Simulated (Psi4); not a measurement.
**C2H7N (dimethylamine) at M06-2X/cc-pVDZ**

What is the energy change on altering one bond length of C2H7N (dimethylamine) at M06-2X/cc-pVDZ? 

The calculation is run with Psi4 1.11.

1 further run of the same task is left out (set aside as unsound or not needed).

**Experimental background.**

From NIST CCCBDB, for the gas: dipole moment 1.03 D.

The results are compared with them further down.

### Step 1. Starting point

C2H7N has 10 atoms, charge 0, and is taken as a singlet. As SMILES, `CNC`. The shape is that of a PBE0-D4/def2-TZVP optimisation.

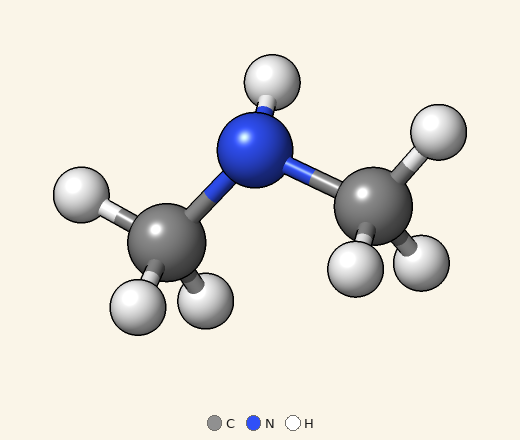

Viewed from a chosen angle; carbon grey, nitrogen blue, hydrogen white.

### Step 2. A single-point energy at M06-2X/cc-pVDZ

Contents of input.inp:

```
memory 1600 mb

molecule {
  0 1
  C
  N 1 r2
  C 2 r3 1 a3
  H 1 r4 2 a4 3 d4
  H 1 r5 4 a5 2 d5
  H 1 r6 4 a6 5 d6
  H 2 r7 3 a7 1 d7
  H 3 r8 2 a8 7 d8
  H 3 r9 8 a9 2 d9
  H 3 r10 9 a10 8 d10

  r2 = 1.444542
  r3 = 1.444534
  a3 = 112.76565
  r4 = 1.091842
  a4 = 109.98429
  d4 = -176.77548
  r5 = 1.094215
  a5 = 107.54271
  d5 = 119.09533
  r6 = 1.103831
  a6 = 108.31268
  d6 = 115.70096
  r7 = 1.011316
  a7 = 109.8235
  d7 = -122.83894
  r8 = 1.094155
  a8 = 109.43613
  d8 = 171.86239
  r9 = 1.091937
  a9 = 107.53998
  d9 = 119.44461
  r10 = 1.103848
  a10 = 108.30854
  d10 = -115.70527
  symmetry c1
}

set puream true
set e_convergence 1e-09
set d_convergence 1e-08
set scf_type pk
set dft_radial_points 99
set dft_spherical_points 590

energy_value, wavefunction = energy('m06-2x/cc-pVDZ', return_wfn=True)
oeprop(wavefunction, 'QUADRUPOLE', 'WIBERG_LOWDIN_INDICES', 'LOWDIN_CHARGES', title='M06-2X')
print_variables()
```

Run with:

```console
psi4 input.inp input.out -n 1
```

input.out, shortened:

```text
[...]
  Running in c1 symmetry.
[...]
  Nuclear repulsion =   84.520066528318097
[...]
  Multiplicity = 1
[...]
  Nalpha       = 13
  Nbeta        = 13
[...]
    Number of basis functions: 77
[...]
   @RKS iter   1:  -134.89905431554712   -2.58197e-01   7.80242e-03 DIIS/ADIIS
[...]
   @RKS iter  11:  -135.09162375875712   -1.16529e-12   1.61275e-09 DIIS
[...]
    Orbital Energies [Eh]
    ---------------------
    Doubly Occupied:
       1A    -14.731774     2A    -10.557125     3A    -10.557108
       4A     -1.001413     5A     -0.786720     6A     -0.706544
       7A     -0.555374     8A     -0.508044     9A     -0.495953
      10A     -0.443000    11A     -0.419436    12A     -0.416178
      13A     -0.276477
[...]
  @RKS Final Energy:  -135.09162375875712
   => Energetics <=
    Nuclear Repulsion Energy =             84.5200665283180967
    One-Electron Energy =                -348.2443567060146279
    Two-Electron Energy =                 138.4457534070839131
    DFT Exchange-Correlation Energy =      -9.8130869881445228
    Empirical Dispersion Energy =           0.0000000000000000
    VV10 Nonlocal Energy =                  0.0000000000000000
    Total Energy =                       -135.0916237587571231
[...]
 Multipole Moments:
 ------------------------------------------------------------------------------------
     Multipole            Electronic (a.u.)      Nuclear  (a.u.)        Total (a.u.)
 ------------------------------------------------------------------------------------
 L = 1.  Multiply by 2.5417464519 to convert [e a0] to [Debye]
 Dipole X            :         -0.2081057            0.5456408            0.3375351
 Dipole Y            :          1.1950875           -1.2752744           -0.0801868
 Dipole Z            :          0.7943310           -0.8476564           -0.0533254
 Magnitude           :                                                    0.3510035
 L = 2.  Multiply by 1.3450342976 to convert [e a0^2] to [Debye ang]
 Quadrupole XX       :        -28.7404300           13.3887055          -15.3517245
 Quadrupole XY       :         -1.4379989            2.6536982            1.2156994
[...]
```

Run time: 27 s. Hardware: 1 thread of Intel Xeon 6975P-C (Granite Rapids), shared host; peak memory 1.1 GiB.

### Step 3. The distorted shape: energy and gradient at M06-2X/cc-pVDZ

Contents of c2h7n.in:

```
memory 1600 mb

molecule geom {
  0 1
  C     -1.190667    -0.016522    -0.632644
  N     -0.793867    -0.598222     0.628656
  C      0.611833    -0.927722     0.674656
  H     -2.244567     0.266678    -0.597844
  H     -1.074667    -0.758622    -1.428344
  H     -0.602367     0.871278    -0.922744
  H     -1.023067     0.033078     1.384756
  H      0.824333    -1.718622    -0.050944
  H      0.873433    -1.309522     1.663656
  H      1.613700     0.343700     0.326200
  units angstrom
  symmetry c1
  no_reorient
  no_com
}

set basis cc-pVDZ
set puream true
set e_convergence 1e-09
set d_convergence 1e-08
set scf_type pk
set dft_radial_points 99
set dft_spherical_points 590

energy_value, wavefunction = gradient('m06-2x', return_wfn=True)
oeprop(wavefunction, 'LOWDIN_CHARGES', 'QUADRUPOLE', 'MULLIKEN_CHARGES')
```

Run with:

```console
psi4 -i c2h7n.in -o c2h7n.out -n 1
```

c2h7n.out, shortened:

```text
[...]
  Running in c1 symmetry.
[...]
  Nuclear repulsion =   82.958144709414697
[...]
  Multiplicity = 1
[...]
  Nalpha       = 13
  Nbeta        = 13
[...]
    Number of basis functions: 77
[...]
   @RKS iter   1:  -134.81583533279317   -3.71219e-01   7.83620e-03 DIIS/ADIIS
[...]
   @RKS iter  11:  -135.02536538354656   -4.83169e-12   5.35221e-09 DIIS
[...]
  @RKS Final Energy:  -135.02536538354656
   => Energetics <=
    Nuclear Repulsion Energy =             82.9581447094146966
    One-Electron Energy =                -344.8946986803964592
    Two-Electron Energy =                 136.6608672642575470
    DFT Exchange-Correlation Energy =      -9.7496786768223416
    Empirical Dispersion Energy =           0.0000000000000000
    VV10 Nonlocal Energy =                  0.0000000000000000
    Total Energy =                       -135.0253653835465570
[...]
  -Total Gradient:
     Atom            X                  Y                   Z
    ------   -----------------  -----------------  -----------------
       1        0.002882392811     0.000213454465     0.002359123844
       2       -0.027474904870     0.001981801899     0.003631342455
       3       -0.011534300894    -0.047941639617     0.010458603804
       4        0.004748789592    -0.000527599823    -0.000373140199
       5       -0.000761175796     0.003033958348     0.003029621358
       6       -0.003664493805    -0.002357489398    -0.001434946242
       7        0.001122925025    -0.003550349266    -0.005408753806
       8       -0.006212227741    -0.005456635262     0.007694809084
       9       -0.006054244652    -0.006846294496    -0.004086323842
      10        0.046946484671     0.061453183414    -0.015869145148
[...]
  Mulliken Charges: (a.u.)
   Center  Symbol    Alpha    Beta     Spin     Total
       1     C     2.99703  2.99703  0.00000  0.00594
       2     N     3.61443  3.61443  0.00000 -0.22886
       3     C     3.02361  3.02361  0.00000 -0.04722
       4     H     0.48060  0.48060  0.00000  0.03880
       5     H     0.47728  0.47728  0.00000  0.04544
       6     H     0.48697  0.48697  0.00000  0.02606
       7     H     0.44723  0.44723  0.00000  0.10553
       8     H     0.46735  0.46735  0.00000  0.06530
       9     H     0.47264  0.47264  0.00000  0.05473
      10     H     0.53285  0.53285  0.00000 -0.06571
[...]
```

It took 32 s on 1 thread of Intel Xeon 6975P-C (Granite Rapids), shared host; peak memory 1.1 GiB.

### Step 4. What came out

Level: M06-2X/cc-pVDZ.

```
                                                          quantity          value
                                         first shape: total energy  -135.09162 Eh
                                        first shape: dipole moment         0.89 D
                                          first shape: HOMO energy       -7.52 eV
                                          first shape: LUMO energy        2.78 eV
                                        first shape: HOMO–LUMO gap       10.30 eV
                                     distorted shape: total energy  -135.02537 Eh
                                    distorted shape: dipole moment         0.77 D
                                      distorted shape: HOMO energy       -7.59 eV
                                      distorted shape: LUMO energy        1.43 eV
                                    distorted shape: HOMO–LUMO gap        9.02 eV
                         distorted shape: largest force on an atom     4.060 eV/Å
energy change with the C3–H10 bond stretched from 1.104 to 1.656 Å       1.803 eV
```

In words: With the C3–H10 bond stretched from 1.104 to 1.656 Å the energy rises by 1.80 eV (42 kcal/mol). The first shape isn't relaxed at this level, so the change isn't measured from a minimum. Experiment gives 1.03 D for the dipole moment (NIST CCCBDB), so the computed value is 0.14 D (13 %) too low.
